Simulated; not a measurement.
**Run report: Al18Cl, geometry relaxation (part 1 of 2)**

Al18Cl (slab, 19 atoms in the cell), computed with DFT PBE, scalar-relativistic, plane waves, PAW, PAW set soft_1, no spin polarisation.

The structure derives from a Materials Project entry. The input holds or restrains some coordinates.

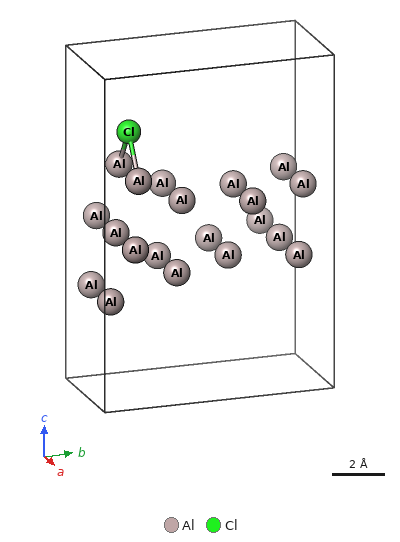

Fig. 1: The input geometry (ball-and-stick view of the cell of the calculation, with the vacuum cut short, seen slightly off an axis).

## Input file
```yaml
crystal:
  lattice:
    - [5.7070863106, 0.0, 0.0]
    - [-1.4267715776, 9.7014842373, 0.0]
    - [0.0, 0.0, 20.2903703737]
  atoms:
    - { symbol: Al, position: [0.2662216041, 0.0648864163, 0.1971378504] }
    - { symbol: Al, position: [0.7662216041, 0.0648864163, 0.1971378504] }
    - { symbol: Al, position: [0.3354806058, 0.3419224231, 0.2462112385] }
    - { symbol: Al, position: [0.8354806058, 0.3419224231, 0.2462112385] }
    - { symbol: Al, position: [0.1493324061, 0.5973296244, 0.2560259161] }
    - { symbol: Al, position: [0.6493324061, 0.5973296244, 0.2560259161] }
    - { symbol: Al, position: [0.4631842064, 0.8527368258, 0.2658405937] }
    - { symbol: Al, position: [0.9631842064, 0.8527368258, 0.2658405937] }
    - { symbol: Al, position: [0.0319772082, 0.1277109169, 0.3154271774] }
    - { symbol: Al, position: [0.5319772082, 0.1277109169, 0.3154271774] }
    - { symbol: Al, position: [0.0997917589, 0.4042231282, 0.3707799909] }
    - { symbol: Al, position: [0.5997917589, 0.4042231282, 0.3707799909] }
    - { symbol: Al, position: [0.4144000551, 0.6596656488, 0.3785021751] }
    - { symbol: Al, position: [0.9144000551, 0.6596656488, 0.3785021751] }
    - { symbol: Al, position: [0.2263076936, 0.9110819241, 0.3874246331] }
    - { symbol: Al, position: [0.7263076936, 0.9110819241, 0.3874246331] }
    - { symbol: Al, position: [0.2962427208, 0.1814071987, 0.43322868] }
    - { symbol: Al, position: [0.7962427208, 0.1814071987, 0.43322868] }
    - { symbol: Cl, position: [0.5462427208, 0.1814071987, 0.5144962082] }
basis:
  ecutwfc: 420
kpoints:
  mp_grid: { grid: [5, 3, 1] }
hamiltonian:
  xc: pbe
  pseudopotentials: { kind: paw, paw: { folder: soft_1 } }
scf:
  occupations: { method: gaussian, width: 0.1 }
output:
  forces: true
  eigenvalues: true
relax:
  adjacent_minimum: "off"
  f_tol: 0.025
  max_steps: 16
  constraints:
    - { sites: [0, 1, 2, 3, 4, 5, 6, 7, 8, 9, 10, 11, 12, 13, 14, 15, 16, 17] }
    - { sites: [18], fix: xy }
efield:
  axis: 3
  dipole_correction: true
  ramp_width: 0.04
```

Hardware: 2 threads of Intel Xeon (Granite Rapids), 32 GiB of memory available, shared host.

Launched with:
```bash
dft run input.yaml --threads 2 --pin off --max-ram 6144MiB --backend cpu --events-out ev --progress --plain --runs-dir out
```

## What the program printed
```
Engine: dft, x86_64-unknown-linux-gnu
Pseudopotentials: kind: paw
Pseudopotential: Al, paw, valence charge 3, recommended cutoff 420 eV (normal), [file]
Pseudopotential: Cl, paw, valence charge 7, recommended cutoff 420 eV (normal), [file]
Functional definition: PBE
  parameter kappa = 0.804
  parameter beta = 0.06672455060314922
  exchange = pbe_x(kappa = kappa, mu = beta*pi^2/3)
  correlation = pbe_c(beta = beta)
Crystal: 19 atoms, lattice volume = 1123.421 Å³
Basis set: ecut = 420 eV, 22011 PW (Γ), exchange–correlation on 80×144×288 points (8 copies of the dense FFT grid, shifted against one another)
Bands: 50, of which v1, the nominal top of the filled ones, is band 31 counted from 1 (30 counted from 0)
Symmetry: 1 space group operations
Space group: P1 (ITA 1), of the structure as read, at distance tolerance 1.0e-4 Å
k-points: 8 of 15 (time reversal used)
Non-local potential: Al, projectors of the file, l = 0: 2, l = 1: 2, l = 2: 1
Non-local potential: Cl, projectors of the file, l = 0: 2, l = 1: 2, l = 2: 1
PAW form: soft (Blöchl's): semilocal exchange-correlation on the pseudo side does not see the compensation charge
PAW one-centre angular grid: Al, 110 points (default); XC on 64 Gauss nodes
PAW one-centre angular grid: Cl, 110 points (default); XC on 64 Gauss nodes
Initial density: superposition of atomic densities (neutral atoms: chi_scale 0, normalization atom)
Initial wavefunctions: pseudopotential atomic-orbital guess
Functional: x = pbe(κ = 0.804, μ = 0.2195149727645171), c = pbe(β = 0.06672455060314922)
SCF iter   1: F=—  HF=-10753.184262 eV  |F-HF|=—  |Δ(HF+E_count)|=         —  Δρ=1.56e-2  dr2=1.42e1  ethr=3.10e-3  p=0.000 e·Å  D=8.84e-8 V/Å  ΔV_dip=-0.00 eV  dr2_dipole=3.12e-3  V_vac-E_F(+/−)=6.11/6.11 eV  ⟨swp⟩=8.0  Hψ=2352  notcnv=0
efield: sawtooth ramp at fractional position 0.8358 (placed from the atoms, in the widest stretch of the axis that holds none; the zero of the levels goes with the place), width 0.0400; the density the first Hamiltonian is built on has a dipole p = 0.000 e·Å; the dipole correction subtracts the counter field D = 8.84e-8 V/Å, which shifts the + side's vacuum level by -0.00 eV against the − side's; the planar-averaged density in the ramp window peaks in size at 1.2e-7 e/Å³
preconditioner: auto → LDOS  [insulator: Δε(μ)=0.127 eV  Ē_g=6.287 eV  σ=0.100 eV  W_gap=0.53  n_scr=98 (ndim 8)  ℏωp=8.5 eV  f_vac=0.538  D(μ)=5.58/eV (n_scr^D=16)  ε∞_Penn≈2.8  β→1.0]
SCF iter   2: F=—  HF=-10751.084200 eV  |F-HF|=—  |Δ(HF+E_count)|=    2.10e0  Δρ=1.01e-2  dr2=5.68e0  ethr=3.10e-3  p=0.245 e·Å  D=3.95e-2 V/Å  ΔV_dip=-0.80 eV  dr2_dipole=4.50e-5  V_vac-E_F(+/−)=3.02/3.82 eV  ⟨swp⟩=4.1  Hψ=1038  notcnv=0  defer=79
SCF iter   3: F=—  HF=-10750.119394 eV  |F-HF|=—  |Δ(HF+E_count)|=   9.65e-1  Δρ=1.93e-3  dr2=1.41e-1  ethr=3.10e-3  p=0.103 e·Å  D=1.66e-2 V/Å  ΔV_dip=-0.34 eV  dr2_dipole=2.93e-4  V_vac-E_F(+/−)=4.12/4.46 eV  ⟨swp⟩=3.0  Hψ=827  notcnv=0  defer=88
SCF iter   4: F=—  HF=-10750.098067 eV  |F-HF|=—  |Δ(HF+E_count)|=   2.13e-2  Δρ=5.56e-4  dr2=7.38e-3  ethr=2.31e-4  p=0.100 e·Å  D=1.61e-2 V/Å  ΔV_dip=-0.33 eV  dr2_dipole=7.07e-5  V_vac-E_F(+/−)=3.93/4.26 eV  ⟨swp⟩=2.0  Hψ=585  notcnv=0  defer=88
SCF iter   5: F=—  HF=-10750.098478 eV  |F-HF|=—  |Δ(HF+E_count)|=   4.11e-4  Δρ=1.95e-4  dr2=1.00e-3  ethr=1.21e-5  p=0.093 e·Å  D=1.49e-2 V/Å  ΔV_dip=-0.30 eV  dr2_dipole=3.90e-5  V_vac-E_F(+/−)=3.91/4.22 eV  ⟨swp⟩=2.2  Hψ=645  notcnv=0  defer=88
SCF iter   6: F=—  HF=-10750.098602 eV  |F-HF|=—  |Δ(HF+E_count)|=   1.24e-4  Δρ=7.23e-5  dr2=1.35e-4  ethr=1.65e-6  p=0.093 e·Å  D=1.50e-2 V/Å  ΔV_dip=-0.30 eV  dr2_dipole=3.96e-8  V_vac-E_F(+/−)=3.90/4.21 eV  ⟨swp⟩=2.0  Hψ=562  notcnv=0  defer=88
SCF iter   7: F=-10750.098585 eV  HF=-10750.098589 eV  |F-HF|=3.77e-6  |Δ(HF+E_count)|=   1.32e-5  Δρ=2.33e-5  dr2=1.47e-5  ethr=2.56e-8  p=0.091 e·Å  D=1.47e-2 V/Å  ΔV_dip=-0.30 eV  dr2_dipole=9.81e-7  V_vac-E_F(+/−)=3.90/4.20 eV  ⟨swp⟩=29.8  Hψ=3847  notcnv=0
SCF 1 converged in 7 iterations: F = -10750.098585 eV  dr2 = 1.47e-5
  greatest PAW one-centre occupation: 0.910 electrons in one spin orbital (limit 2), on the Cl atom at site 18 (counted from 0), in its partial waves of l = 0
relax step   1: F+E_penalty+E_count = -10750.09858480 eV  Δ(F+E_penalty+E_count) = +0.000e0 eV  max|allowed force component| = 2.676e0 eV/Å  Δτ_max = 0.0000 Å  (7 SCF iters, dr2 threshold 1.56e-5 eV, accepted)
Initial density: handed on by an earlier stage of this run
Initial wavefunctions: those handed on with the density
iter 1 solved again at ethr=1.26e-4 eV; its pass at ethr=3.10e-3 eV (dr2=7.67e-2 eV) is discarded
SCF iter   1: F=—  HF=-10750.352944 eV  |F-HF|=—  |Δ(HF+E_count)|=         —  Δρ=1.61e-3  dr2=7.92e-2  ethr=1.26e-4  p=0.091 e·Å  D=1.47e-2 V/Å  ΔV_dip=-0.30 eV  dr2_dipole=1.14e-2  V_vac-E_F(+/−)=3.92/4.21 eV  ⟨swp⟩=2.0  Hψ=1312  notcnv=0  defer=83
efield: sawtooth ramp at fractional position 0.8358 (handed on by an earlier solve), width 0.0400; the density the first Hamiltonian is built on has a dipole p = 0.091 e·Å; the dipole correction subtracts the counter field D = 1.47e-2 V/Å, which shifts the + side's vacuum level by -0.30 eV against the − side's; the planar-averaged density in the ramp window peaks in size at 6.1e-7 e/Å³
preconditioner: auto → LDOS  [metal: Δε(μ)=0.009 eV  Ē_g=6.125 eV  σ=0.100 eV  W_gap=0.05  n_scr=98 (ndim 8)  ℏωp=8.5 eV  f_vac=0.562  D(μ)=11.90/eV (n_scr^D=50)  β→1.0]
SCF iter   2: F=—  HF=-10750.337973 eV  |F-HF|=—  |Δ(HF+E_count)|=   1.50e-2  Δρ=8.56e-4  dr2=1.55e-2  ethr=1.26e-4  p=0.032 e·Å  D=5.23e-3 V/Å  ΔV_dip=-0.11 eV  dr2_dipole=4.42e-5  V_vac-E_F(+/−)=4.11/4.22 eV  ⟨swp⟩=2.2  Hψ=561  notcnv=0  defer=83
SCF iter   3: F=—  HF=-10750.333995 eV  |F-HF|=—  |Δ(HF+E_count)|=   3.98e-3  Δρ=3.89e-4  dr2=3.02e-3  ethr=2.53e-5  p=0.044 e·Å  D=7.01e-3 V/Å  ΔV_dip=-0.14 eV  dr2_dipole=1.46e-4  V_vac-E_F(+/−)=4.07/4.21 eV  ⟨swp⟩=3.0  Hψ=675  notcnv=0  defer=83
SCF iter   4: F=—  HF=-10750.333168 eV  |F-HF|=—  |Δ(HF+E_count)|=   8.27e-4  Δρ=9.20e-5  dr2=2.02e-4  ethr=4.94e-6  p=0.036 e·Å  D=5.87e-3 V/Å  ΔV_dip=-0.12 eV  dr2_dipole=7.29e-6  V_vac-E_F(+/−)=4.10/4.21 eV  ⟨swp⟩=2.2  Hψ=580  notcnv=0  defer=83
SCF iter   5: F=-10750.333136 eV  HF=-10750.333138 eV  |F-HF|=1.54e-6  |Δ(HF+E_count)|=   3.02e-5  Δρ=1.85e-5  dr2=7.65e-6  ethr=1.64e-7  p=0.035 e·Å  D=5.61e-3 V/Å  ΔV_dip=-0.11 eV  dr2_dipole=2.73e-7  V_vac-E_F(+/−)=4.10/4.22 eV  ⟨swp⟩=24.1  Hψ=3232  notcnv=0
SCF 2 converged in 5 iterations: F = -10750.333136 eV  dr2 = 7.65e-6
  greatest PAW one-centre occupation: 0.909 electrons in one spin orbital (limit 2), on the Cl atom at site 18 (counted from 0), in its partial waves of l = 0
relax step   2: F+E_penalty+E_count = -10750.33313619 eV  Δ(F+E_penalty+E_count) = -2.346e-1 eV  max|allowed force component| = 1.297e0 eV/Å  Δτ_max = 0.1202 Å  (5 SCF iters, dr2 threshold 1.00e-4 eV, accepted)
SCF iter   1: F=—  HF=-10750.450059 eV  |F-HF|=—  |Δ(HF+E_count)|=         —  Δρ=1.65e-3  dr2=9.83e-2  ethr=1.40e-3  p=0.035 e·Å  D=5.61e-3 V/Å  ΔV_dip=-0.11 eV  dr2_dipole=1.65e-2  V_vac-E_F(+/−)=4.11/4.23 eV  ⟨swp⟩=3.0  Hψ=884  notcnv=0  defer=83
efield: sawtooth ramp at fractional position 0.8358 (handed on by an earlier solve), width 0.0400; the density the first Hamiltonian is built on has a dipole p = 0.035 e·Å; the dipole correction subtracts the counter field D = 5.61e-3 V/Å, which shifts the + side's vacuum level by -0.11 eV against the − side's; the planar-averaged density in the ramp window peaks in size at 6.2e-7 e/Å³
preconditioner: auto → LDOS  [metal: Δε(μ)=0.004 eV  Ē_g=6.078 eV  σ=0.100 eV  W_gap=0.02  n_scr=98 (ndim 8)  ℏωp=8.5 eV  f_vac=0.560  D(μ)=11.91/eV (n_scr^D=50)  β→1.0]
SCF iter   2: F=—  HF=-10750.430735 eV  |F-HF|=—  |Δ(HF+E_count)|=   1.93e-2  Δρ=9.06e-4  dr2=1.78e-2  ethr=1.61e-4  p=-0.037 e·Å  D=-6.03e-3 V/Å  ΔV_dip=0.12 eV  dr2_dipole=1.33e-4  V_vac-E_F(+/−)=4.35/4.23 eV  ⟨swp⟩=2.2  Hψ=704  notcnv=0  defer=83
SCF iter   3: F=—  HF=-10750.426720 eV  |F-HF|=—  |Δ(HF+E_count)|=   4.01e-3  Δρ=4.52e-4  dr2=3.96e-3  ethr=2.92e-5  p=-0.026 e·Å  D=-4.22e-3 V/Å  ΔV_dip=0.09 eV  dr2_dipole=1.44e-4  V_vac-E_F(+/−)=4.31/4.23 eV  ⟨swp⟩=3.0  Hψ=623  notcnv=0  defer=83
SCF iter   4: F=—  HF=-10750.425613 eV  |F-HF|=—  |Δ(HF+E_count)|=   1.11e-3  Δρ=1.14e-4  dr2=2.86e-4  ethr=6.50e-6  p=-0.034 e·Å  D=-5.43e-3 V/Å  ΔV_dip=0.11 eV  dr2_dipole=8.21e-6  V_vac-E_F(+/−)=4.34/4.23 eV  ⟨swp⟩=2.0  Hψ=503  notcnv=0  defer=83
SCF iter   5: F=-10750.425556 eV  HF=-10750.425561 eV  |F-HF|=5.62e-6  |Δ(HF+E_count)|=   5.17e-5  Δρ=2.49e-5  dr2=1.38e-5  ethr=1.64e-7  p=-0.035 e·Å  D=-5.70e-3 V/Å  ΔV_dip=0.12 eV  dr2_dipole=3.84e-7  V_vac-E_F(+/−)=4.35/4.23 eV  ⟨swp⟩=21.9  Hψ=3238  notcnv=0
SCF 3 converged in 5 iterations: F = -10750.425556 eV  dr2 = 1.38e-5
  greatest PAW one-centre occupation: 0.908 electrons in one spin orbital (limit 2), on the Cl atom at site 18 (counted from 0), in its partial waves of l = 0
relax step   3: F+E_penalty+E_count = -10750.42555577 eV  Δ(F+E_penalty+E_count) = -9.242e-2 eV  max|allowed force component| = 2.472e-1 eV/Å  Δτ_max = 0.1248 Å  (5 SCF iters, dr2 threshold 1.00e-4 eV, accepted)
SCF iter   1: F=—  HF=-10750.432581 eV  |F-HF|=—  |Δ(HF+E_count)|=         —  Δρ=5.46e-4  dr2=1.18e-2  ethr=1.77e-4  p=-0.035 e·Å  D=-5.70e-3 V/Å  ΔV_dip=0.12 eV  dr2_dipole=2.18e-3  V_vac-E_F(+/−)=4.35/4.23 eV  ⟨swp⟩=2.1  Hψ=787  notcnv=0  defer=76
efield: sawtooth ramp at fractional position 0.8358 (handed on by an earlier solve), width 0.0400; the density the first Hamiltonian is built on has a dipole p = -0.035 e·Å; the dipole correction subtracts the counter field D = -5.70e-3 V/Å, which shifts the + side's vacuum level by +0.12 eV against the − side's; the planar-averaged density in the ramp window peaks in size at 6.3e-7 e/Å³
preconditioner: auto → LDOS  [metal: Δε(μ)=0.005 eV  Ē_g=6.043 eV  σ=0.100 eV  W_gap=0.03  n_scr=98 (ndim 8)  ℏωp=8.5 eV  f_vac=0.560  D(μ)=12.06/eV (n_scr^D=50)  β→1.0]
SCF iter   2: F=—  HF=-10750.430290 eV  |F-HF|=—  |Δ(HF+E_count)|=   2.29e-3  Δρ=3.21e-4  dr2=2.20e-3  ethr=1.93e-5  p=-0.062 e·Å  D=-1.00e-2 V/Å  ΔV_dip=0.20 eV  dr2_dipole=1.24e-5  V_vac-E_F(+/−)=4.44/4.24 eV  ⟨swp⟩=2.1  Hψ=702  notcnv=0  defer=76
SCF iter   3: F=—  HF=-10750.429932 eV  |F-HF|=—  |Δ(HF+E_count)|=   3.58e-4  Δρ=1.64e-4  dr2=5.22e-4  ethr=3.60e-6  p=-0.058 e·Å  D=-9.29e-3 V/Å  ΔV_dip=0.19 eV  dr2_dipole=1.91e-5  V_vac-E_F(+/−)=4.42/4.23 eV  ⟨swp⟩=3.0  Hψ=618  notcnv=0  defer=76
SCF iter   4: F=—  HF=-10750.429791 eV  |F-HF|=—  |Δ(HF+E_count)|=   1.42e-4  Δρ=4.46e-5  dr2=4.44e-5  ethr=8.55e-7  p=-0.060 e·Å  D=-9.73e-3 V/Å  ΔV_dip=0.20 eV  dr2_dipole=1.63e-6  V_vac-E_F(+/−)=4.43/4.23 eV  ⟨swp⟩=2.0  Hψ=503  notcnv=0  defer=76
SCF iter   5: F=-10750.429783 eV  HF=-10750.429783 eV  |F-HF|=6.44e-7  |Δ(HF+E_count)|=   7.48e-6  Δρ=9.24e-6  dr2=1.93e-6  ethr=6.26e-9  p=-0.061 e·Å  D=-9.87e-3 V/Å  ΔV_dip=0.20 eV  dr2_dipole=5.36e-8  V_vac-E_F(+/−)=4.44/4.23 eV  ⟨swp⟩=18.2  Hψ=3002  notcnv=0
SCF 4 converged in 5 iterations: F = -10750.429783 eV  dr2 = 1.93e-6
relax step   4: F+E_penalty+E_count = -10750.42978259 eV  Δ(F+E_penalty+E_count) = -4.227e-3 eV  max|allowed force component| = 3.300e-2 eV/Å  Δτ_max = 0.0413 Å  (5 SCF iters, dr2 threshold 3.82e-6 eV, accepted)
SCF iter   1: F=—  HF=-10750.429767 eV  |F-HF|=—  |Δ(HF+E_count)|=         —  Δρ=6.28e-5  dr2=1.60e-4  ethr=3.04e-6  p=-0.061 e·Å  D=-9.87e-3 V/Å  ΔV_dip=0.20 eV  dr2_dipole=3.17e-5  V_vac-E_F(+/−)=4.43/4.23 eV  ⟨swp⟩=2.2  Hψ=691  notcnv=0
efield: sawtooth ramp at fractional position 0.8358 (handed on by an earlier solve), width 0.0400; the density the first Hamiltonian is built on has a dipole p = -0.061 e·Å; the dipole correction subtracts the counter field D = -9.87e-3 V/Å, which shifts the + side's vacuum level by +0.20 eV against the − side's; the planar-averaged density in the ramp window peaks in size at 6.3e-7 e/Å³
preconditioner: auto → LDOS  [metal: Δε(μ)=0.003 eV  Ē_g=6.040 eV  σ=0.100 eV  W_gap=0.02  n_scr=98 (ndim 8)  ℏωp=8.5 eV  f_vac=0.560  D(μ)=12.10/eV (n_scr^D=50)  β→1.0]
SCF iter   2: F=—  HF=-10750.429736 eV  |F-HF|=—  |Δ(HF+E_count)|=   3.14e-5  Δρ=3.12e-5  dr2=2.07e-5  ethr=2.62e-7  p=-0.058 e·Å  D=-9.39e-3 V/Å  ΔV_dip=0.19 eV  dr2_dipole=3.74e-7  V_vac-E_F(+/−)=4.43/4.23 eV  ⟨swp⟩=2.1  Hψ=690  notcnv=0
SCF iter   3: F=—  HF=-10750.429877 eV  |F-HF|=—  |Δ(HF+E_count)|=   1.41e-4  Δρ=1.85e-5  dr2=6.45e-6  ethr=3.39e-8  p=-0.059 e·Å  D=-9.44e-3 V/Å  ΔV_dip=0.19 eV  dr2_dipole=1.39e-7  V_vac-E_F(+/−)=4.43/4.23 eV  ⟨swp⟩=3.0  Hψ=626  notcnv=0
SCF iter   4: F=—  HF=-10750.429875 eV  |F-HF|=—  |Δ(HF+E_count)|=   1.40e-6  Δρ=5.86e-6  dr2=7.23e-7  ethr=1.06e-8  p=-0.058 e·Å  D=-9.40e-3 V/Å  ΔV_dip=0.19 eV  dr2_dipole=1.97e-8  V_vac-E_F(+/−)=4.43/4.23 eV  ⟨swp⟩=2.1  Hψ=474  notcnv=0
SCF iter   5: F=-10750.429875 eV  HF=-10750.429875 eV  |F-HF|=1.07e-8  |Δ(HF+E_count)|=   5.87e-8  Δρ=1.42e-6  dr2=4.37e-8  ethr=1.64e-10  p=-0.058 e·Å  D=-9.39e-3 V/Å  ΔV_dip=0.19 eV  dr2_dipole=1.96e-9  V_vac-E_F(+/−)=4.43/4.23 eV  ⟨swp⟩=12.8  Hψ=2389  notcnv=0
SCF 5 converged in 5 iterations: F = -10750.429875 eV  dr2 = 4.37e-8
relax step   5: F+E_penalty+E_count = -10750.42987534 eV  Δ(F+E_penalty+E_count) = -9.275e-5 eV  max|allowed force component| = 1.281e-3 eV/Å  Δτ_max = 0.0052 Å  (5 SCF iters, accepted)
```

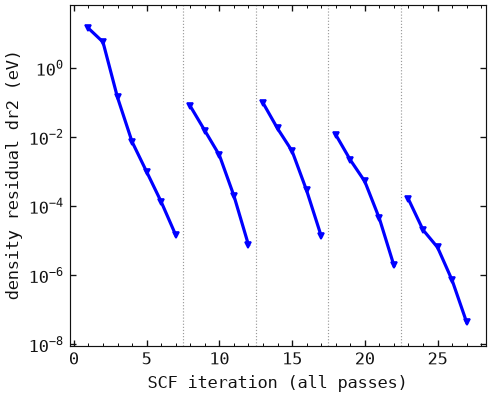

Fig. 2: Convergence of the self-consistent field: density residual dr2 against the SCF iteration. The dotted lines part the SCF passes of the relaxation: geometry steps, rejected trials and re-solves on a re-selected basis. The 5 passes take 5 to 7 iterations each, 27 in all.

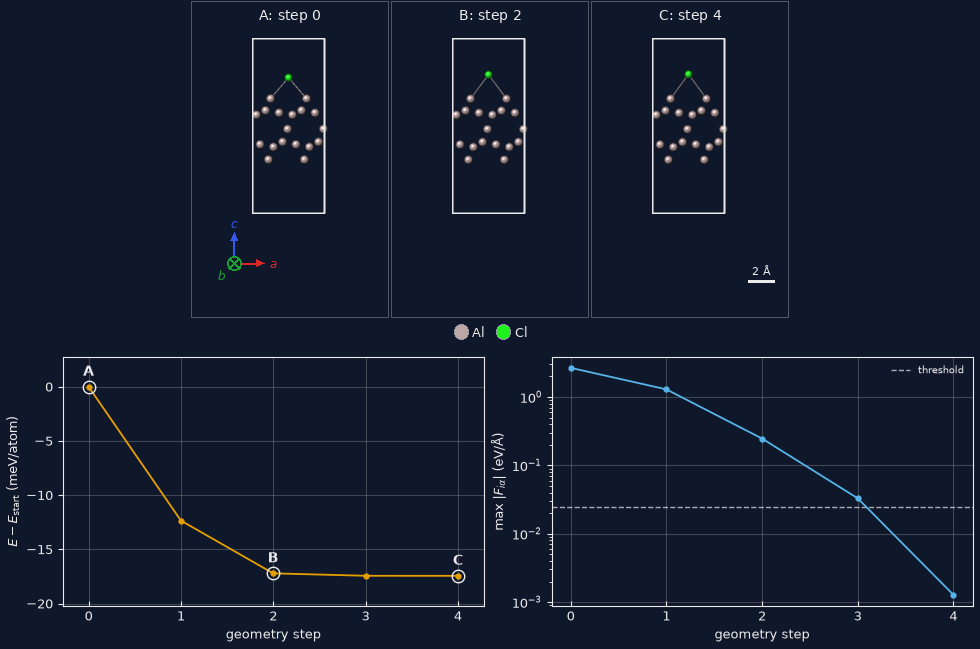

Fig. 3: Frames of the restrained relaxation (ball-and-stick view of the cell of the calculation, with the vacuum cut short (origin shifted), along the b axis) above the curves, on which the letters mark them (the first geometry is step 0 here and step 1 in the log).

The PBE relaxation behind this (19 atoms in its input) took 66 s (wall time) on 2 threads of Intel Xeon 6975P-C (Granite Rapids). The machine was shared, and the program was a development build.
